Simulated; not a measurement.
## BaMn2Bi2: which magnetic order is lowest

Aim: find out whether BaMn2Bi2 carries moments, and which collinear order costs least.

Calculated with an electronic-structure code; PBEsol; plane-wave spin-polarised DFT, collinear, default PAW files, self-consistent single point.

**1. The starting structure**

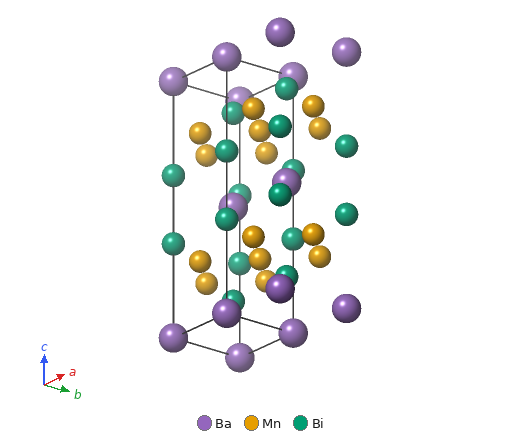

The cell as given, from a free direction (barium purple, manganese orange, bismuth teal). 2×1×1 cells are drawn. This picture shows the conventional cell, with its axes. Some periodic images of atoms are drawn too.

**2. Run 1 (ferro ++)**

The first start has every moment pointing the same way.

input.yaml

```yaml
crystal:
  lattice:
    - [-2.2462852742, 2.2462852742, 7.2781801451]
    - [2.2462852742, -2.2462852742, 7.2781801451]
    - [2.2462852742, 2.2462852742, -7.2781801451]
  atoms:
    - { symbol: Ba, position: [0.0, 0.0, 0.0] }
    - { symbol: Mn, position: [0.25, 0.75, 0.5], spin: 3.5 }
    - { symbol: Mn, position: [0.75, 0.25, 0.5], spin: 3.5 }
    - { symbol: Bi, position: [0.366788, 0.366788, 0.0] }
    - { symbol: Bi, position: [0.633212, 0.633212, 0.0] }
magnetization:
  spin_polarized: true
kpoints:
  mp_grid: { grid: [12, 12, 12] }
hamiltonian:
  xc: pbesol
scf:
  occupations: { method: fermi_dirac, width: 0.1 }
  lower_state_search: "off"
checkpoint:
  write: ground.run
  compress: false
  write_wavefunctions: false
  write_every: 100000
```

Command:

```
$ dft run input.yaml --threads 4 --pin off --max-ram 8192MiB --backend cpu --events-out ev --progress --plain --runs-dir out
```

Numbers of over 12 decimals in the logs are rounded to 6 here.

The log of the run:

```text
basis.fft_grid_basis auto: the FFT boxes are laid along the combinations [[1, 0, 1], [0, 1, 1], [0, 0, 1]] of the cell's own vectors, 4.493, 4.493 and 7.941 Å long. The dense box has 32×32×54 points. Along the cell's own vectors, as sized, it would have 54×54×54, 2.85 times as many. Of the 16 symmetry operations that the crystal satisfies within crystal.symmetry.tolerance (time reversal apart; of a slab, those that k [...]
Engine: dft, aarch64-unknown-linux-gnu
Pseudopotentials: kind: paw
Pseudopotential: Ba, paw, valence charge 10, recommended cutoff 420 eV (normal), Ba.paw
Pseudopotential: Mn, paw, valence charge 15, recommended cutoff 420 eV (normal), Mn.paw
Pseudopotential: Bi, paw, valence charge 15, recommended cutoff 420 eV (normal), Bi.paw
Functional definition: PBEsol
  exchange = pbesol_x
  correlation = pbesol_c
Crystal: 5 atoms, lattice volume = 146.897 Å³
Basis set: ecut = 420 eV, 2873 PW (Γ), FFT grids on a1+a3, a2+a3, a3
Bands: 47, of which v1, the nominal top of the filled ones, is band 35 counted from 1 (34 counted from 0)
Symmetry: 16 space group operations
Space group: I4/mmm (ITA 139), of the structure as read, at distance tolerance 5.3e-5 Å
Magnetic group: BNS 139.531 (UNI 1191), of the structure as read, at distance tolerance 5.3e-5 Å
k-points: 163 of 1728
Non-local potential: Ba, projectors of the file, l = 0: 3, l = 1: 2, l = 2: 2, l = 3: 2
Non-local potential: Mn, projectors of the file, l = 0: 3, l = 1: 2, l = 2: 3, l = 3: 1
Non-local potential: Bi, projectors of the file, l = 0: 2, l = 1: 2, l = 2: 2, l = 3: 2
PAW form: soft (Blöchl's): semilocal exchange-correlation on the pseudo side does not see the compensation charge
PAW frozen core: Ba, regenerated for the run's functional, and the local potential with it (the file was generated under x = pbe(κ = 0.804, μ = 0.219515), c = pbe(β = 0.066725))
PAW frozen core: Mn, regenerated for the run's functional, and the local potential with it (the file was generated under x = pbe(κ = 0.804, μ = 0.219515), c = pbe(β = 0.066725))
PAW frozen core: Bi, regenerated for the run's functional, and the local potential with it (the file was generated under x = pbe(κ = 0.804, μ = 0.219515), c = pbe(β = 0.066725))
PAW one-centre angular grid: Ba, 194 points (default); XC on 64 Gauss nodes
PAW one-centre angular grid: Mn, 590 points (default); XC on 64 Gauss nodes
PAW one-centre angular grid: Bi, 590 points (default); XC on 64 Gauss nodes
Initial density: superposition of atomic densities (chi_scale 0.1, normalization cell, long waves kept (reshape's long-wave potential 0.02 eV rms))
Starting moments: Σ|m| = 7 μB on 2 of 5 sites
Initial wavefunctions: pseudopotential atomic-orbital guess
Functional: x = pbesol(κ = 0.804, μ = 0.123457), c = pbesol(β = 0.046)
SCF iter   1: F=—  HF=-38086.623884 eV  |F-HF|=—  |Δ(HF+E_count)|=         —  Δρ=5.19e-2 (↑4.79e-2 ↓5.19e-2)  dr2=2.01e1  dr2_m=4.93e-2  M=6.066 μB ∫|m|=6.711 μB  β_m=0.30  ethr=3.10e-3  ⟨swp⟩=11.0  Hψ=76890  notcnv=0  defer=21
preconditioner: auto → Kerker (q_TF=auto, 2.411 Å⁻¹)  [metal: Δε(μ)=0.002 eV  Ē_g=13.250 eV  σ=0.100 eV  W_gap=0.00  n_scr=32 (ndim 8)  ℏωp=22.1 eV  f_vac=0.000  D(μ)=6.13/eV (n_scr^D=50)]
spin=Collinear: Kerker preconditioning applied to the charge; magnetization (m = ρ↑ − ρ↓) channel mixes plain (no charge-response kernel on spin).
SCF iter   2: F=—  HF=-38084.971626 eV  |F-HF|=—  |Δ(HF+E_count)|=    1.65e0  Δρ=3.45e-2 (↑1.37e-2 ↓3.45e-2)  dr2=4.48e0  dr2_m=3.38e-1  M=7.730 μB ∫|m|=8.113 μB  β_m=0.30  ethr=3.10e-3  ⟨swp⟩=3.8  Hψ=35561  notcnv=0  defer=414
Mixer restart at iter 2: flushing history
spin-set hold released at iteration 2 (the charge has settled, or the pull on large starting moments outlasts its swing): the magnetisation degrees of freedom join the quasi-Newton model from the next iteration; the mixer history was flushed
SCF iter   3: F=—  HF=-38084.536638 eV  |F-HF|=—  |Δ(HF+E_count)|=   4.35e-1  Δρ=1.82e-2 (↑1.82e-2 ↓1.19e-2)  dr2=1.08e0  dr2_m=2.05e-1  M=7.544 μB ∫|m|=7.965 μB  β_m=0.35  ethr=3.10e-3  ⟨swp⟩=3.4  Hψ=26294  notcnv=0  defer=136
SCF iter   4: F=—  HF=-38084.399563 eV  |F-HF|=—  |Δ(HF+E_count)|=   1.37e-1  Δρ=1.44e-2 (↑1.13e-2 ↓1.44e-2)  dr2=6.41e-1  dr2_m=1.75e-1  M=7.817 μB ∫|m|=8.214 μB  β_m=0.31  ethr=1.55e-3  ⟨swp⟩=2.8  Hψ=19048  notcnv=0  defer=135
SCF iter   5: F=—  HF=-38084.317979 eV  |F-HF|=—  |Δ(HF+E_count)|=   8.16e-2  Δρ=8.21e-3 (↑5.87e-3 ↓8.21e-3)  dr2=2.25e-1  dr2_m=5.38e-2  M=8.049 μB ∫|m|=8.438 μB  β_m=0.61  ethr=9.15e-4  ⟨swp⟩=3.5  Hψ=23266  notcnv=0  defer=182
SCF iter   6: F=—  HF=-38084.286968 eV  |F-HF|=—  |Δ(HF+E_count)|=   3.10e-2  Δρ=1.28e-3 (↑1.28e-3 ↓1.04e-3)  dr2=2.92e-2  dr2_m=1.40e-4  M=8.256 μB ∫|m|=8.635 μB  β_m=0.64  ethr=3.21e-4  ⟨swp⟩=3.7  Hψ=30359  notcnv=0  defer=193
SCF iter   7: F=—  HF=-38084.284417 eV  |F-HF|=—  |Δ(HF+E_count)|=   2.55e-3  Δρ=6.08e-4 (↑6.08e-4 ↓5.12e-4)  dr2=2.83e-3  dr2_m=2.73e-4  M=8.203 μB ∫|m|=8.586 μB  β_m=0.82  ethr=4.17e-5  ⟨swp⟩=1.7  Hψ=16981  notcnv=0  defer=194
SCF iter   8: F=—  HF=-38084.284130 eV  |F-HF|=—  |Δ(HF+E_count)|=   2.87e-4  Δρ=2.01e-4 (↑2.01e-4 ↓1.18e-4)  dr2=1.41e-4  dr2_m=1.42e-5  M=8.175 μB ∫|m|=8.561 μB  β_m=0.91  ethr=4.04e-6  ⟨swp⟩=2.0  Hψ=19959  notcnv=0  defer=194
SCF iter   9: F=—  HF=-38084.284132 eV  |F-HF|=—  |Δ(HF+E_count)|=   1.82e-6  Δρ=1.04e-4 (↑8.96e-5 ↓1.04e-4)  dr2=5.66e-5  dr2_m=2.54e-7  M=8.175 μB ∫|m|=8.561 μB  β_m=0.96  ethr=2.01e-7  ⟨swp⟩=2.0  Hψ=25786  notcnv=0  defer=194
SCF iter  10: F=—  HF=-38084.284129 eV  |F-HF|=—  |Δ(HF+E_count)|=   3.22e-6  Δρ=4.09e-5 (↑4.09e-5 ↓4.00e-5)  dr2=1.14e-5  dr2_m=7.10e-8  M=8.173 μB ∫|m|=8.558 μB  β_m=0.98  ethr=8.09e-8  ⟨swp⟩=2.1  Hψ=21371  notcnv=0  defer=191
SCF iter  11: F=—  HF=-38084.284128 eV  |F-HF|=—  |Δ(HF+E_count)|=   7.19e-7  Δρ=1.87e-5 (↑1.21e-5 ↓1.87e-5)  dr2=2.20e-6  dr2_m=2.02e-8  M=8.173 μB ∫|m|=8.559 μB  β_m=0.99  ethr=1.63e-8  ⟨swp⟩=1.5  Hψ=15786  notcnv=0  defer=191
SCF iter  12: F=-38084.284128 eV  HF=-38084.284128 eV  |F-HF|=1.32e-8  |Δ(HF+E_count)|=   2.07e-7  Δρ=2.47e-6 (↑1.29e-6 ↓2.47e-6)  dr2=2.24e-8  dr2_m=2.12e-9  M=8.173 μB ∫|m|=8.559 μB  ethr=1.43e-10  ⟨swp⟩=9.9  Hψ=74955  notcnv=0
SCF 1 converged in 12 iterations: F = -38084.284128 eV  dr2 = 2.24e-8
  greatest PAW one-centre occupation: 1.003 electrons in one spin orbital (limit 2), on the Mn atom at site 2 (counted from 0), in its partial waves of l = 1
SCF converged after 12 iterations
Magnetization: 8.1734 μB (39.0867 up, 30.9133 down)
Absolute magnetization: 8.5674 μB (∫|ρ↑−ρ↓|, with the PAW one-centre terms)
Spin contamination: 0.2827 ħ² per cell (⟨S²⟩ above its minimum at these occupations)
Per-site moments (μB) at R_I (Å): [(0.045674, 1.535234), (3.865626, 1.162037), (3.865626, 1.162037), (-0.048099, 1.162037), (-0.048099, 1.162037)]
Free energy (F): -38084.284128 eV
Harris-Foulkes:  -38084.284128 eV  (|F-HF|=1.32e-8)
Internal energy: -38084.130914 eV  (E = F + TS)
E sigma→0 (E₀):  -38084.207521 eV
Entropy (-TS):   -0.153214 eV (-30.643 meV/atom)
Fermi energy:    10.205326 eV
--- Per-component energies (eV) ---
  E_band       = -856.327106
  E_kinetic    = 1377.623028
  E_local      = -9554.915828  (includes V_loc(G=0)·N_el)
  E_nonlocal   = 1682.491096
  E_hartree    = 3785.172355
  E_xc         = -686.206928
  E_vxc        = -705.381981  (∫ρ·V_xc dr)
  E_paw        = -28713.617073  (= ΣΔE_a)
  E_vpaw       = -1226.486418  (= ΣTr[D̂ρ^β])
  E_aug_tail   = -0.000954  (compensation charges beyond the density's cutoff)
  E_ewald      = -5975.346849
  E_core_change = 0.670238  (= ΣΔE_core)
  E_smearing   = -0.153214  (= −TS)
  E_closure    = -0.000000  (closes the sum)
  Σ components = -38084.284128   (vs F -38084.284128, Δ=0.00e0)
```

The job ended after 53 s (4 threads of Arm Neoverse V1, shared host; peak memory 1.5 GiB).

Reading the cycles: dr2 is the Hartree energy of the density residual (eV), the measure of convergence; HF is the Harris–Foulkes estimate of the energy, which meets the free energy F at convergence.

Site moment by atom:

```csv
atom,site moment (μB)
Ba1,0.05
Mn2,3.87
Mn3,3.87
Bi4,-0.05
Bi5,-0.05
```

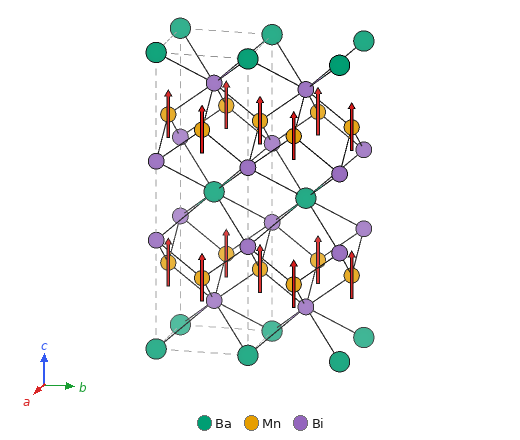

Site moment as arrows, the longest 3.87 μB. Up and down stand for the sign. Arrows give size and sign along the axis of quantisation, drawn up and down the page. 1×2×1 conventional cells are drawn. Some periodic images of atoms are drawn too.

The run ends ferromagnetic, with moments up to 3.87 μB.

**3. Run 2 (antiferro +−)**

Now an order with opposed moments, at the same cutoff and smearing.

input.yaml: that of step 2 with these lines changed.

```diff
@@ -8,3 +8,3 @@
     - { symbol: Mn, position: [0.25, 0.75, 0.5], spin: 3.5 }
-    - { symbol: Mn, position: [0.75, 0.25, 0.5], spin: 3.5 }
+    - { symbol: Mn, position: [0.75, 0.25, 0.5], spin: -3.5 }
     - { symbol: Bi, position: [0.366788, 0.366788, 0.0] }
```

The log of the run:

```text
[...]
Crystal: 5 atoms, lattice volume = 146.897 Å³
Basis set: ecut = 420 eV, 2873 PW (Γ), FFT grids on a1+a3, a2+a3, a3
Bands: 47, of which v1, the nominal top of the filled ones, is band 35 counted from 1 (34 counted from 0)
Symmetry: 8 space group operations
[...]
k-points: 163 of 1728 (time reversal used)
[...]
Starting moments: Σ|m| = 7 μB on 2 of 5 sites
Starting magnetic order: antiferromagnet; an inversion exchanges its spin sublattices: spin-degenerate at every k-point
[...]
SCF iter   1: F=—  HF=-38086.760323 eV  |F-HF|=—  |Δ(HF+E_count)|=         —  Δρ=4.72e-2 (↑4.72e-2 ↓4.72e-2)  dr2=1.80e1  dr2_m=1.90e-2  M=-0.000 μB ∫|m|=6.855 μB  β_m=0.30  ethr=3.10e-3  ⟨swp⟩=10.8  Hψ=77780  notcnv=0  defer=70
[...]
SCF iter  16: F=-38084.761868 eV  HF=-38084.761868 eV  |F-HF|=4.71e-9  |Δ(HF+E_count)|=   2.97e-7  Δρ=9.49e-7 (↑7.29e-7 ↓9.49e-7)  dr2=5.25e-9  dr2_m=1.50e-10  M=0.000 μB ∫|m|=8.551 μB  ethr=4.16e-11  ⟨swp⟩=2.0  Hψ=47512  notcnv=0
SCF 1 converged in 16 iterations: F = -38084.761868 eV  dr2 = 5.25e-9
[...]
SCF converged after 16 iterations
an eigenvalue changed by more than its tolerance at an iteration that met the thresholds in force, so the SCF went on 2 times, its first undamped step at iteration 14: the last check found none over its tolerance
Magnetization: 0.0000 μB (35.0000 up, 35.0000 down)
Absolute magnetization: 8.5555 μB (∫|ρ↑−ρ↓|, with the PAW one-centre terms)
[...]
Per-site moments (μB) at R_I (Å): [(-3.921607156465854e-7, 1.535234), (3.888598, 1.162037), (-3.888593, 1.162037), (-7.549950326342183e-7, 1.162037), (-7.549950332221907e-7, 1.162037)]
Free energy (F): -38084.761868 eV
[...]
Internal energy: -38084.732795 eV  (E = F + TS)
E sigma→0 (E₀):  -38084.747332 eV
Entropy (-TS):   -0.029072 eV (-5.814 meV/atom)
Fermi energy:    10.259044 eV
[...]
```

Run time: 2 min. Hardware: 4 threads; peak memory 1.6 GiB.

Site moment by atom:

```csv
atom,site moment (μB)
Ba1,0.00
Mn2,3.89
Mn3,-3.89
Bi4,0.00
Bi5,0.00
```

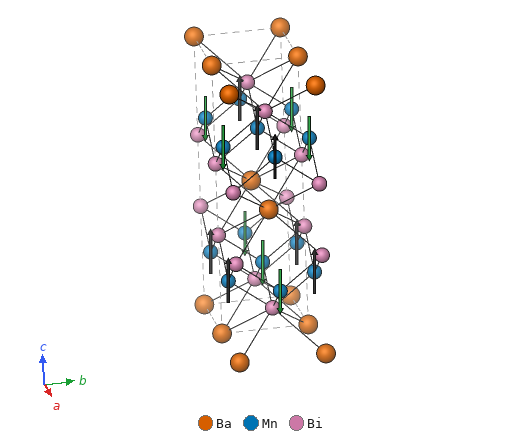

Site moment as arrows, the longest 3.89 μB. Up and down stand for the sign. Arrows give size and sign along the axis of quantisation, drawn up and down the page. The two directions have two colours. 2×1×1 conventional cells are drawn. Some periodic images of atoms are drawn too.

The run ends antiferromagnetic, with moments up to 3.89 μB, 95.5 meV an atom below the first run in free energy.

**4. Start 3: antiferro q=(0,0,1/2) +−+−**

Wavevectors q are in fractions of the reciprocal vectors of the first cell as typed.

The cell is doubled to 10 atoms to hold this order.

input.yaml, the sections that differ from step 3:

```yaml
crystal:
  lattice:
    - [-2.2462852742, 2.2462852742, 7.2781801451]
    - [2.2462852742, -2.2462852742, 7.2781801451]
    - [4.4925705484, 4.4925705484, -14.5563602902]
  atoms:
    - { symbol: Ba, position: [0.0, 0.0, 0.0] }
    - { symbol: Ba, position: [0.0, 0.0, 0.5] }
    - { symbol: Mn, position: [0.25, 0.75, 0.25], spin: 3.5 }
    - { symbol: Mn, position: [0.25, 0.75, 0.75], spin: -3.5 }
    - { symbol: Mn, position: [0.75, 0.25, 0.25], spin: 3.5 }
    - { symbol: Mn, position: [0.75, 0.25, 0.75], spin: -3.5 }
    - { symbol: Bi, position: [0.366788, 0.366788, 0.0] }
    - { symbol: Bi, position: [0.366788, 0.366788, 0.5] }
    - { symbol: Bi, position: [0.633212, 0.633212, 0.0] }
    - { symbol: Bi, position: [0.633212, 0.633212, 0.5] }
kpoints:
  mp_grid: { grid: [12, 12, 6] }
# magnetization, hamiltonian, scf, checkpoint: as in step 3
```

The log of the run:

```text
[...]
Crystal: 10 atoms, lattice volume = 293.794 Å³
Basis set: ecut = 420 eV, 5719 PW (Γ)
Bands: 93, of which v1, the nominal top of the filled ones, is band 70 counted from 1 (69 counted from 0)
Symmetry: 8 space group operations
[...]
k-points: 154 of 864
[...]
Starting moments: Σ|m| = 14 μB on 4 of 10 sites
[...]
Free energy (F): -76169.116347 eV
[...]
Internal energy: -76169.008740 eV  (E = F + TS)
E sigma→0 (E₀):  -76169.062543 eV
Entropy (-TS):   -0.107608 eV (-10.761 meV/atom)
Fermi energy:    10.196521 eV
[...]
[key lines of the parts left out:]
SCF converged after 13 iterations
Magnetization: 0.0000 μB (70.0000 up, 70.0000 down)
```

It took 1.8 min on 4 threads; peak memory 4.3 GiB; 7 min of CPU time.

Site moment by atom:

```csv
atom,site moment (μB)
Ba1,0.00
Ba2,0.00
Mn3,3.88
Mn4,-3.88
Mn5,3.88
Mn6,-3.88
Bi7,0.00
Bi8,0.00
Bi9,0.00
Bi10,0.00
```

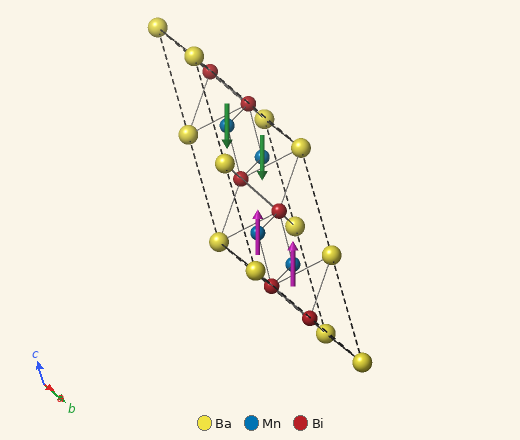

Site moment as arrows, the longest 3.88 μB. Up and down stand for the sign. Arrows give size and sign along the axis of quantisation, drawn up and down the page. The two directions have two colours. Bonds to atoms that aren't drawn are left out. Some periodic images of atoms are drawn too.

The run ends antiferromagnetic, with moments up to 3.88 μB, 54.8 meV an atom below the first run in free energy.

**5. Start 4: antiferro q=(0,1/2,0) +−+−**

A self-consistent run from these starting moments shows which magnetic state they lead to.

This order needs a doubled cell of 10 atoms.

This run holds the same structure in another cell (b 7.941 → 15.883 Å, c 15.883 → 7.941 Å).

input.yaml, the sections that differ from step 4:

```yaml
crystal:
  lattice:
    - [-2.2462852742, 2.2462852742, 7.2781801451]
    - [4.4925705484, -4.4925705484, 14.5563602902]
    - [2.2462852742, 2.2462852742, -7.2781801451]
  atoms:
    - { symbol: Ba, position: [0.0, 0.0, 0.0] }
    - { symbol: Ba, position: [0.0, 0.5, 0.0] }
    - { symbol: Mn, position: [0.25, 0.375, 0.5], spin: 3.5 }
    - { symbol: Mn, position: [0.25, 0.875, 0.5], spin: -3.5 }
    - { symbol: Mn, position: [0.75, 0.125, 0.5], spin: 3.5 }
    - { symbol: Mn, position: [0.75, 0.625, 0.5], spin: -3.5 }
    - { symbol: Bi, position: [0.366788, 0.183394, 0.0] }
    - { symbol: Bi, position: [0.366788, 0.683394, 0.0] }
    - { symbol: Bi, position: [0.633212, 0.316606, 0.0] }
    - { symbol: Bi, position: [0.633212, 0.816606, 0.0] }
kpoints:
  mp_grid: { grid: [12, 6, 12] }
# magnetization, hamiltonian, scf, checkpoint: as in step 4
```

The log of the run:

```text
[...]
Crystal: 10 atoms, lattice volume = 293.794 Å³
Basis set: ecut = 420 eV, 5729 PW (Γ), FFT grids on a1+a3, a2+2a3, a3
Bands: 93, of which v1, the nominal top of the filled ones, is band 70 counted from 1 (69 counted from 0)
Symmetry: 4 space group operations
[...]
k-points: 242 of 864
[...]
Starting moments: Σ|m| = 14 μB on 4 of 10 sites
[...]
Free energy (F): -76169.047912 eV
[...]
Internal energy: -76168.869796 eV  (E = F + TS)
E sigma→0 (E₀):  -76168.958854 eV
Entropy (-TS):   -0.178116 eV (-17.812 meV/atom)
Fermi energy:    10.227280 eV
[...]
[key lines of the parts left out:]
SCF converged after 13 iterations
Magnetization: 0.0000 μB (70.0000 up, 70.0000 down)
```

It took 2.9 min on 4 threads; peak memory 6.1 GiB; 11 min of CPU time.

The run ends antiferromagnetic, with moments up to 3.87 μB, 48.0 meV an atom below the first run in free energy.

**6. Ranking**

Lowest of the starts tried; no proof of the ground state. Ranking, by row:

```csv
typed order,final state,order kept,energy over the lowest (meV an atom),energy (meV a magnetic atom),largest moment (μB),net moment (μB a cell),atoms
antiferro +-,antiferromagnetic,yes,0,0,3.889,0,5
"antiferro q=(0,0,1/2) +-+-",antiferromagnetic,yes,40.74,101.8,3.881,0,10
"antiferro q=(0,1/2,0) +-+-",antiferromagnetic,yes,47.58,119,3.873,0,10
ferro ++,ferromagnetic,yes,95.55,238.9,3.866,8.173,5
```

**7. What came out**

```
lowest state found                : antiferromagnetic (typed antiferro +−)
largest site moment in that state : 3.89 μB
net moment a cell in that state   : 0 μB
next state                        : antiferromagnetic, 102 meV a magnetic atom higher
```

**Reading.** Of the runs that finished, the antiferromagnetic state from the start «antiferro +−» lies lowest, with moments up to 3.89 μB, 102 meV a magnetic atom below the next, another antiferromagnetic state. The moments on Mn change by no more than 1 % between the orders, so they keep their size.

**Limits.** Only free energies at a smearing of 0.1 eV are compared; with states at the Fermi level the differences shift at zero width. Only 4 distinct collinear end states were compared; further patterns, canted and longer-period orders are not in the ranking. The cell is a computed entry of a database, at its computed volume; whether it is the phase that this substance takes at low temperature was not checked, so the results belong to this structure alone. The program's own search for lower states was off in the run that this rests on.

[Logs and program files are shortened in this print: banners, set-up blocks, solver, clock and traceback lines can be left out without a mark of their own.]

[Logs are printed without paths, hosts, clocks, repeated set-up lines and the standing remarks that a program may print on its own settings, such as how far it seeks lower states.]

[Hosts, paths, dates, database ids (printed as entryN), source tags and the programs' standing remarks are cut or masked in the printed files.]

[Where a cell is said to come from a database of computed structures, the database is the Materials Project.]
